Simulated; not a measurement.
# SrO (Fm-3m): Cd_Sr, q = 0

Wanted: the geometry of Cd_Sr at charge 0 in SrO (Fm-3m), and the states that it brings. We take a cell of 54 host atoms with 1 Sr taken out and 1 Cd put in.

Main program and level: unnamed code; plane-wave PAW DFT, r2SCAN; relaxation and single points of a defect supercell.

### 1. The starting structure

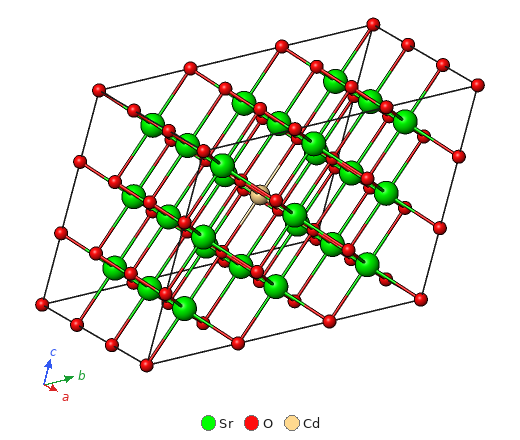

The starting structure, seen slightly off an axis (strontium green, oxygen red, cadmium orange). Bonds to atoms that aren't drawn are left out. Some periodic images of atoms are drawn too.

The cell holds 54 atoms: 26 Sr, 27 O and 1 Cd. Cell: a = 10.947 Å, b = 10.947 Å, c = 10.947 Å, α = 60.0°, β = 60.0°, γ = 60.0°. It derives from SrO (space group Fm-3m). Nearest the centre at fractional (0.500, 0.500, 0.500): Cd27 at 0.00 Å, O30 at 2.58 Å, O36 at 2.58 Å, O52 at 2.58 Å, O48 at 2.58 Å, O46 at 2.58 Å, O34 at 2.58 Å, Sr11 at 3.65 Å.

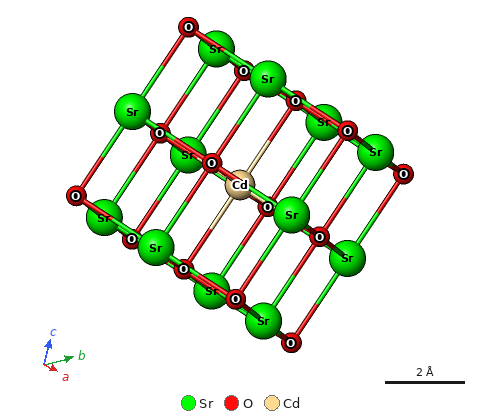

The atoms within 5 Å of the centre.

Coordinates:

```xyz
54
Lattice="0.0000 7.7404 7.7404 7.7404 0.0000 7.7404 7.7404 7.7404 0.0000" Properties=species:S:1:pos:R:3 pbc="T T T"
Sr    2.5801    2.5801    2.5801
O     0.0000    0.0000    0.0000
Sr    5.1603    5.1603    2.5801
O     2.5801    2.5801    0.0000
Sr    7.7404    7.7404    2.5801
O     5.1603    5.1603    0.0000
Sr    5.1603    2.5801    5.1603
O     2.5801    0.0000    2.5801
Sr    7.7404    5.1603    5.1603
O     5.1603    2.5801    2.5801
Sr   10.3205    7.7404    5.1603
O     7.7404    5.1603    2.5801
Sr    7.7404    2.5801    7.7404
O     5.1603    0.0000    5.1603
Sr   10.3205    5.1603    7.7404
O     7.7404    2.5801    5.1603
Sr   12.9007    7.7404    7.7404
O    10.3205    5.1603    5.1603
Sr    2.5801    5.1603    5.1603
O     0.0000    2.5801    2.5801
Sr    5.1603    7.7404    5.1603
O     2.5801    5.1603    2.5801
Sr    7.7404   10.3205    5.1603
O     5.1603    7.7404    2.5801
Sr    5.1603    5.1603    7.7404
O     2.5801    2.5801    5.1603
Cd    7.7404    7.7404    7.7404
O     5.1603    5.1603    5.1603
Sr   10.3205   10.3205    7.7404
O     7.7404    7.7404    5.1603
Sr    7.7404    5.1603   10.3205
O     5.1603    2.5801    7.7404
Sr   10.3205    7.7404   10.3205
O     7.7404    5.1603    7.7404
Sr   12.9007   10.3205   10.3205
O    10.3205    7.7404    7.7404
Sr    2.5801    7.7404    7.7404
O     0.0000    5.1603    5.1603
Sr    5.1603   10.3205    7.7404
O     2.5801    7.7404    5.1603
Sr    7.7404   12.9007    7.7404
O     5.1603   10.3205    5.1603
Sr    5.1603    7.7404   10.3205
O     2.5801    5.1603    7.7404
Sr    7.7404   10.3205   10.3205
O     5.1603    7.7404    7.7404
Sr   10.3205   12.9007   10.3205
O     7.7404   10.3205    7.7404
Sr    7.7404    7.7404   12.9007
O     5.1603    5.1603   10.3205
Sr   10.3205   10.3205   12.9007
O     7.7404    7.7404   10.3205
Sr   12.9007   12.9007   12.9007
O    10.3205   10.3205   10.3205
```

The host's dielectric constants go in as inputs: 3.86 for the electrons alone, 21.43 with the ions, computed on the host (DFPT, PBEsol, on the r2SCAN cell), and a cell off the functional's own equilibrium shifts the ionic part.

The cell's shortest repeat is 10.9 Å.

### 2. Relaxing the atoms, r2SCAN

Each atom starts 0.05 Å or so off its site in a random direction: a symmetric start keeps its symmetry, and would miss off-centre moves and Jahn–Teller distortions. Forces are taken at one point at (¼, ¼, ¼).

Contents of q0.relax/input.yaml:

```yaml
crystal:
  lattice:
    - [0.0, 2.58013597, 2.58013597]
    - [2.58013597, 0.0, 2.58013597]
    - [2.58013597, 2.58013597, 0.0]
  atoms:
    - { symbol: Sr, position: [0.5, 0.5, 0.5] }
    - { symbol: O, position: [0.0, 0.0, 0.0] }
  supercell: [3, 3, 3]
  defects: [{ substitution: { at: 26, symbol: Cd } }]
basis:
  ecutwfc: 500
  xc_grid: 2
hamiltonian:
  xc: r2scan
  pseudopotentials: { kind: paw, paw: { folder: soft_1 } }
kpoints:
  mp_grid: { grid: [1, 1, 1], shift: [0.25, 0.25, 0.25] }
scf:
  occupations: { method: fixed }
  max_iter: 80
output:
  forces: true
  charged_corrections: { epsilon: 3.86, static_epsilon: 21.43 }
relax:
  f_tol: 0.02
  max_steps: 80
  random_displacement: { amplitude: 0.05, seed: 9374 }
checkpoint:
  write: "../q0.relax.run"
  compress: false
  write_wavefunctions: true
  write_every: 100000
```

Started as:

```
> dft run input.yaml --threads 4 --pin off --max-ram 15073MiB --backend cpu --events-out ev --progress --plain --runs-dir out
```

Numbers of over 12 decimals in the logs are rounded to 6 here.

Log:

```text
[... repeated set-up lines and file paths are left out, and long positions are rounded to six places ...]
Engine: dft, aarch64-unknown-linux-gnu
Pseudopotentials: kind: paw
Pseudopotential: Sr, paw, valence charge 10, recommended cutoff 500 eV (meta_gga), soft_1/Sr.paw
Pseudopotential: O, paw, valence charge 6, recommended cutoff 500 eV (meta_gga), soft_1/O.paw
Pseudopotential: Cd, paw, valence charge 20, recommended cutoff 500 eV (meta_gga), soft_1/Cd.paw
Functional definition: r2SCAN
  parameter k0 = 0.174
  parameter k1 = 0.065
  parameter a1 = 4.9479
  exchange = r2scan_x(k0 = k0, k1 = k1, a1 = a1)
  correlation = r2scan_c
Crystal: 54 atoms, lattice volume = 927.516 Å³
Basis set: ecut = 500 eV, 23505 PW (Γ), exchange–correlation on 160×160×160 points (8 copies of the dense FFT grid, shifted against one another)
Bands: 275, of which v1, the nominal top of the filled ones, is band 221 counted from 1 (220 counted from 0)
Symmetry: 1 space group operations
k-points: 1
Non-local potential: Sr, projectors of the file, l = 0: 3, l = 1: 2, l = 2: 2
Non-local potential: O, projectors of the file, l = 0: 2, l = 1: 2, l = 2: 1
Non-local potential: Cd, projectors of the file, l = 0: 3, l = 1: 2, l = 2: 2, l = 3: 1
PAW form: soft (Blöchl's): semilocal exchange-correlation on the pseudo side does not see the compensation charge
PAW frozen core: Sr, regenerated for the run's functional (the file was generated under x = pbe(κ = 0.804, μ = 0.219515), c = pbe(β = 0.066725))
PAW frozen core: O, regenerated for the run's functional (the file was generated under x = pbe(κ = 0.804, μ = 0.219515), c = pbe(β = 0.066725))
PAW frozen core: Cd, regenerated for the run's functional (the file was generated under x = pbe(κ = 0.804, μ = 0.219515), c = pbe(β = 0.066725))
PAW one-centre angular grid: Sr, 302 points (default); XC on 160 Gauss nodes
PAW one-centre angular grid: O, 302 points (default); XC on 160 Gauss nodes
PAW one-centre angular grid: Cd, 590 points (default); XC on 160 Gauss nodes
Initial density: superposition of atomic densities (chi_scale 0.1, normalization cell, long waves kept (reshape's long-wave potential 0.11 eV rms))
Initial wavefunctions: pseudopotential atomic-orbital guess
Functional: x = r2scan, c = r2scan; τ floored in thin density (d = 2e-4 eV/Å³)
SCF iter   1: F=—  HF=-116141.639819 eV  |F-HF|=—  |Δ(HF+E_count)|=         —  Δρ=7.50e-2  dr2=4.52e1  dr2_τ=1.88e0  ethr=3.10e-3  ⟨swp⟩=9.0  Hψ=944  notcnv=0  defer=52
preconditioner: auto → Resta (q_TF=auto, 2.411 Å⁻¹)  ε∞=3.3  [insulator: Δε(μ)=2.359 eV  Ē_g=15.727 eV  n_scr=228 (ndim 8)  ℏωp=23.8 eV  f_vac=0.000  ε∞_Penn≈3.3]
SCF iter   2: F=—  HF=-116139.375727 eV  |F-HF|=—  |Δ(HF+E_count)|=    2.26e0  Δρ=3.02e-2  dr2=1.12e1  dr2_τ=1.38e0  ethr=3.10e-3  ⟨swp⟩=4.0  Hψ=697  notcnv=0  defer=50
SCF iter   3: F=—  HF=-116138.968443 eV  |F-HF|=—  |Δ(HF+E_count)|=   4.07e-1  Δρ=1.60e-2  dr2=2.70e0  dr2_τ=1.56e-1  ethr=2.54e-3  ⟨swp⟩=2.0  Hψ=366  notcnv=0  defer=50
SCF iter   4: F=—  HF=-116139.593134 eV  |F-HF|=—  |Δ(HF+E_count)|=   6.25e-1  Δρ=4.95e-3  dr2=2.56e-1  dr2_τ=1.71e-2  ethr=6.10e-4  ⟨swp⟩=5.0  Hψ=385  notcnv=0  defer=52
SCF iter   5: F=—  HF=-116139.611279 eV  |F-HF|=—  |Δ(HF+E_count)|=   1.81e-2  Δρ=2.55e-3  dr2=5.48e-2  dr2_τ=5.86e-3  ethr=5.78e-5  ⟨swp⟩=5.0  Hψ=478  notcnv=0  defer=52
SCF iter   6: F=—  HF=-116139.601711 eV  |F-HF|=—  |Δ(HF+E_count)|=   9.57e-3  Δρ=4.36e-4  dr2=1.55e-3  dr2_τ=1.55e-4  ethr=1.24e-5  ⟨swp⟩=3.0  Hψ=418  notcnv=0  defer=52
SCF iter   7: F=—  HF=-116139.604601 eV  |F-HF|=—  |Δ(HF+E_count)|=   2.89e-3  Δρ=1.72e-4  dr2=1.98e-4  dr2_τ=2.68e-5  ethr=3.52e-7  ⟨swp⟩=3.0  Hψ=603  notcnv=0  defer=52
SCF iter   8: F=—  HF=-116139.604612 eV  |F-HF|=—  |Δ(HF+E_count)|=   1.12e-5  Δρ=8.48e-5  dr2=5.44e-5  dr2_τ=6.90e-6  ethr=4.48e-8  ⟨swp⟩=2.0  Hψ=445  notcnv=0  defer=52
SCF iter   9: F=-116139.604607 eV  HF=-116139.604606 eV  |F-HF|=4.93e-7  |Δ(HF+E_count)|=   5.72e-6  Δρ=1.70e-5  dr2=2.31e-6  dr2_τ=2.36e-7  ethr=2.26e-9  ⟨swp⟩=3.0  Hψ=971  notcnv=0
SCF 1 converged in 9 iterations: F = -116139.604607 eV  dr2 = 2.31e-6
  greatest PAW one-centre occupation: 1.002 electrons in one spin orbital (limit 2), on the Cd atom at site 26 (counted from 0), in its partial waves of l = 0
relax step   1: F+E_penalty+E_count = -116139.60460688 eV  Δ(F+E_penalty+E_count) = +0.000e0 eV  max|allowed force component| = 8.700e-1 eV/Å  Δτ_max = 0.0000 Å  (9 SCF iters, dr2 threshold 1.00e-5 eV, accepted)
[... the SCF cycles and remarks between the steps are left out from here to the last step ...]
relax step   2: F+E_penalty+E_count = -116139.37408746 eV  Δ(F+E_penalty+E_count) = +2.305e-1 eV  max|allowed force component| = 1.592e0 eV/Å  Δτ_max = 0.1949 Å  (7 SCF iters, dr2 threshold 4.73e-5 eV, rejected (line search))
relax step   3: F+E_penalty+E_count = -116140.15338200 eV  Δ(F+E_penalty+E_count) = -5.488e-1 eV  max|allowed force component| = 2.383e-2 eV/Å  Δτ_max = 0.0829 Å  (10 SCF iters, accepted)
SCF iter   1: F=—  HF=-116140.145434 eV  |F-HF|=—  |Δ(HF+E_count)|=         —  Δρ=5.90e-4  dr2=2.00e-3  dr2_τ=3.40e-2  ethr=8.90e-6  ⟨swp⟩=6.0  Hψ=652  notcnv=0  defer=51
SCF iter   2: F=—  HF=-116140.152995 eV  |F-HF|=—  |Δ(HF+E_count)|=   7.56e-3  Δρ=2.76e-4  dr2=4.42e-4  dr2_τ=5.92e-5  ethr=4.52e-7  ⟨swp⟩=3.0  Hψ=601  notcnv=0  defer=51
SCF iter   3: F=—  HF=-116140.152970 eV  |F-HF|=—  |Δ(HF+E_count)|=   2.56e-5  Δρ=1.30e-4  dr2=1.33e-4  dr2_τ=1.65e-5  ethr=1.00e-7  ⟨swp⟩=2.0  Hψ=449  notcnv=0  defer=50
SCF iter   4: F=—  HF=-116140.152955 eV  |F-HF|=—  |Δ(HF+E_count)|=   1.51e-5  Δρ=4.16e-5  dr2=1.22e-5  dr2_τ=1.86e-6  ethr=3.02e-8  ⟨swp⟩=2.0  Hψ=449  notcnv=0  defer=50
SCF iter   5: F=—  HF=-116140.154665 eV  |F-HF|=—  |Δ(HF+E_count)|=   1.71e-3  Δρ=1.14e-5  dr2=1.00e-6  dr2_τ=1.08e-7  ethr=2.77e-9  ⟨swp⟩=2.0  Hψ=413  notcnv=0  defer=47
SCF iter   6: F=—  HF=-116140.154665 eV  |F-HF|=—  |Δ(HF+E_count)|=   6.29e-7  Δρ=6.85e-6  dr2=3.38e-7  dr2_τ=3.94e-8  ethr=2.27e-10  ⟨swp⟩=2.0  Hψ=449  notcnv=0  defer=47
SCF iter   7: F=-116140.154665 eV  HF=-116140.154665 eV  |F-HF|=7.29e-9  |Δ(HF+E_count)|=   2.82e-8  Δρ=2.33e-6  dr2=3.36e-8  dr2_τ=4.36e-9  ethr=2.26e-11  ⟨swp⟩=3.0  Hψ=1000  notcnv=0
SCF 4 converged in 7 iterations: F = -116140.154665 eV  dr2 = 3.36e-8
relax step   4: F+E_penalty+E_count = -116140.15466540 eV  Δ(F+E_penalty+E_count) = -1.283e-3 eV  max|allowed force component| = 2.662e-3 eV/Å  Δτ_max = 0.0096 Å  (7 SCF iters, accepted)
NSCF: frozen V_eff on 1 k-points
the band table was solved once a step of the walk had ended and its energy, with any forces and stress, was formed, with the checks that follow a solve (1437 applications of the Hamiltonian). They found nothing against the state; [...]
iter 1 solved again at ethr=7.70e-12 eV; its pass at ethr=3.10e-3 eV (dr2=3.40e-8 eV) is discarded
SCF iter   1: F=—  HF=-116140.154665 eV  |F-HF|=—  |Δ(HF+E_count)|=         —  Δρ=2.33e-6  dr2=3.38e-8  dr2_τ=4.38e-9  ethr=7.70e-12  ⟨swp⟩=1.0  Hψ=766  notcnv=0
SCF iter   2: F=-116140.154665 eV  HF=-116140.154665 eV  |F-HF|=2.36e-9  |Δ(HF+E_count)|=   3.81e-9  Δρ=1.11e-6  dr2=7.33e-9  dr2_τ=1.43e-9  ethr=7.66e-12  ⟨swp⟩=4.0  Hψ=772  notcnv=0
SCF 5 converged in 2 iterations: F = -116140.154665 eV  dr2 = 7.33e-9
NSCF: frozen V_eff on 1 k-points
the band table was solved once a step of the walk had ended and its energy, with any forces and stress, was formed, with the checks that follow a solve (969 applications of the Hamiltonian). They found nothing against the state; [...]
SCF converged after 2 iterations
Free energy (F): -116140.154665 eV
Harris-Foulkes:  -116140.154665 eV  (|F-HF|=2.36e-9)
Internal energy: -116140.154665 eV  (E = F + TS)
E sigma→0 (E₀):  -116140.154665 eV
Fermi energy:    7.455221 eV
--- Per-component energies (eV) ---
  E_band       = -2346.782796
  E_kinetic    = 11146.466241
  E_local      = -27613.574871  (includes V_loc(G=0)·N_el)
  E_nonlocal   = 7565.718857
  E_hartree    = 8261.448672
  E_xc         = -6406.748351
  E_vxc        = -7485.814774  (∫ρ·V_xc dr)
  E_paw        = -79070.703476  (= ΣΔE_a)
  E_vpaw       = -2914.981468  (= ΣTr[D̂ρ^β])
  E_aug_tail   = 0.007652  (compensation charges beyond the density's cutoff)
  E_vtau       = 432.498511  (kinetic-family band-sum trace: ∫τ·v_τ [+ j·A + Jᵃ·Aᵃ] dr)
  E_ewald      = -30017.545272
  E_core_change = -5.224116  (= ΣΔE_core)
  E_smearing   = -0.000000  (= −TS)
  E_closure    = -0.000000  (closes the sum)
  Σ components = -116140.154665   (vs F -116140.154665, Δ=0.00e0)
--- Forces (eV/Å), atoms counted from 1 ---
  atom   1  Sr     0.00015205     0.00003761    -0.00000110
  atom   2  O      0.00018468    -0.00017636     0.00054508
  [... 6 atoms left out ...]
  atom   9  Sr     0.00032606    -0.00022000    -0.00018327
  [... 1 atom left out ...]
  atom  11  Sr    -0.00071581     0.00061536     0.00055755
  [... 3 atoms left out ...]
  atom  15  Sr    -0.00008311     0.00090745    -0.00016169
  [... 11 atoms left out ...]
  atom  27  Cd    -0.00058828     0.00013071    -0.00076753
  [... 2 atoms left out ...]
  atom  30  O     -0.00092977    -0.00087569     0.00184763
  [... 3 atoms left out ...]
  atom  34  O     -0.00098038     0.00091049    -0.00076107
  [... 1 atom left out ...]
  atom  36  O     -0.00053637     0.00193705     0.00156040
  [... 9 atoms left out ...]
  atom  46  O      0.00066690    -0.00114875    -0.00140371
  [... 1 atom left out ...]
  atom  48  O      0.00095750    -0.00158082     0.00107759
  [... 3 atoms left out ...]
  atom  52  O      0.00260891     0.00127458     0.00061723
  [... 2 atoms left out ...]
  max |Σ_I F_I| component: 9.75e-3 eV/Å
--- Band table (eV) ---
  k-point 0: bands = ["-95.6536", "-55.8200", "-55.8194", "-55.8193", [... 267 left out ...] "15.5413", "15.5414", "15.6324", "15.6325"]
--- Relaxed structure (4 steps of the walk, 3 accepted, 0 SCFs on fresh bases) ---
  F+E_penalty+E_count = -116140.15466540 eV   max|allowed force component| = 2.662e-3 eV/Å
  atoms:
    - { symbol: Sr, position: [0.166389, 0.166721, 0.166906] }
    - { symbol: O, position: [-0.000349, -7.493123259971426e-5, 0.000175] }
    [... 6 atoms left out ...]
    - { symbol: Sr, position: [0.169116, 0.499941, 0.500144] }
    [... 1 atom left out ...]
    - { symbol: Sr, position: [0.169073, 0.499969, 0.830712] }
    [... 3 atoms left out ...]
    - { symbol: Sr, position: [0.169085, 0.830541, 0.500138] }
    [... 11 atoms left out ...]
    - { symbol: Cd, position: [0.499678, 0.500055, 0.500106] }
    [... 2 atoms left out ...]
    - { symbol: O, position: [0.336070, 0.336376, 0.663677] }
    [... 3 atoms left out ...]
    - { symbol: O, position: [0.336110, 0.663453, 0.336605] }
    [... 1 atom left out ...]
    - { symbol: O, position: [0.336190, 0.663484, 0.663663] }
    [... 9 atoms left out ...]
    - { symbol: O, position: [0.663155, 0.336417, 0.336608] }
    [... 1 atom left out ...]
    - { symbol: O, position: [0.663231, 0.336446, 0.663736] }
    [... 3 atoms left out ...]
    - { symbol: O, position: [0.663182, 0.663440, 0.336689] }
    [... 2 atoms left out ...]
```

Elapsed: 2.1 min, on 4 threads of Arm Neoverse V1, shared host; peak memory 2.3 GiB; 7.9 min of CPU time.

Step by step:

| step | energy less that of the first step (eV) | largest force component (eV/Å) |
| --- | --- | --- |
| 1 | 0.0000 | 0.8700 |
| 2 | 0.2305 | 1.5920 |
| 3 | -0.5488 | 0.0238 |
| 4 | -0.5501 | 0.0027 |

Relaxation step 2 was tried and not accepted.

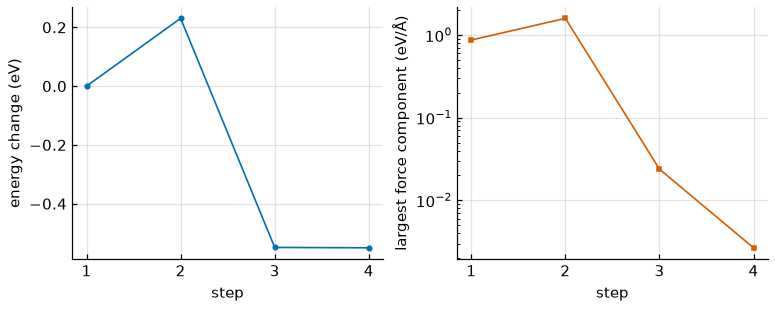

Energy and largest force along the relaxation.

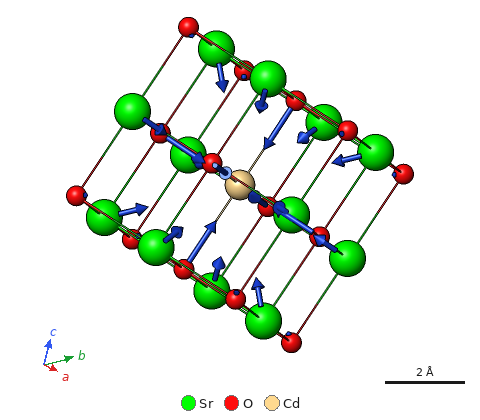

Displacements in the relaxation from the typed sites near the centre, exaggerated, the mean shift taken out; the longest in the cell stands for 0.05 Å.

The atoms that moved most (Å, from the sites as typed, ahead of the random displacement, the mean shift of all atoms taken out):

| atom | dx | dy | dz | length |
| --- | --- | --- | --- | --- |
| O52 | 0.000 | 0.001 | -0.049 | 0.049 |
| O36 | -0.049 | 0.000 | 0.001 | 0.049 |
| O34 | 0.000 | 0.048 | 0.000 | 0.048 |
| O46 | 0.048 | 0.000 | 0.000 | 0.048 |
| O30 | -0.001 | 0.000 | 0.048 | 0.048 |
| O48 | 0.000 | -0.048 | 0.001 | 0.048 |
| Sr25 | 0.022 | 0.022 | 0.000 | 0.031 |
| Sr23 | 0.000 | -0.022 | 0.022 | 0.031 |

The largest force component ends at 0.0027 eV/Å, within the tolerance of 0.02 eV/Å. The energy fell by 0.55 eV, counted from the randomly displaced start.

Neighbours of Cd27 at the end:

| atom | distance (Å) |
| --- | --- |
| O52 | 2.530 |
| O36 | 2.531 |
| O34 | 2.532 |
| O46 | 2.532 |
| O48 | 2.533 |
| O30 | 2.533 |
| Sr33 | 3.618 |
| Sr31 | 3.618 |
| Sr45 | 3.618 |
| Sr15 | 3.618 |
| Sr43 | 3.618 |
| Sr25 | 3.618 |
| Sr29 | 3.618 |
| Sr39 | 3.619 |
| Sr9 | 3.619 |
| Sr11 | 3.619 |

[end of part 1 of 2]

[Logs are printed without paths, hosts, clocks, repeated set-up lines and the standing remarks that a program may print on its own settings, such as how far it seeks lower states.]

[Hosts, paths, dates, database ids (printed as entryN), source tags and the programs' standing remarks are cut or masked in the printed files.]

[A defect's name tells the site on which it was built; relaxed atoms can leave that site.]

[For some hosts the program warned that the k-mesh of the response run may be too coarse for force constants and the static dielectric constant; such warnings are not shown here.]
